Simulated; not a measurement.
# Magnetic order in a calculation of Li₂MnBr₄

Li₂MnBr₄ in the orthorhombic space group Imm2. Collinear spins, PBE+U. Red arrows stand for moments up, blue ones for moments down; the arrows' direction in space is only a way to draw them. Other atoms are drawn small. Thin lines mark a cell that repeats in the calculation.

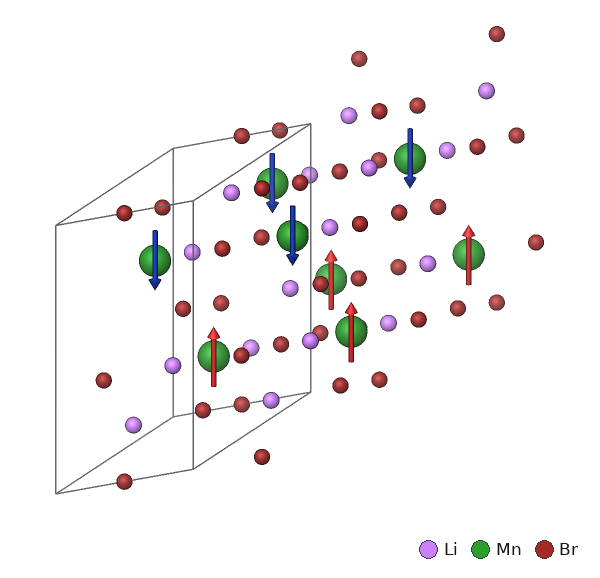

The Mn atoms carry 4.51 μB each, as the program attributes them to the atoms. Counted once each, as many moments point up as down, so the order is antiferromagnetic; the picture shows some atoms more than once. Seen from any one Mn atom, of the 4 Mn at 5.53 Å, 2 are parallel and 2 antiparallel; of the 8 Mn at 6.73 Å, 4 are parallel and 4 antiparallel. One run doesn't tell whether another order has a lower energy.

Run time: 57 s on 4 threads of Intel Xeon Platinum 8559C (Emerald Rapids), shared host (SCF, PBE+U, spin-polarised, Li2MnBr4, 14 atoms, k-mesh 8×8×4, cutoff 420 eV).
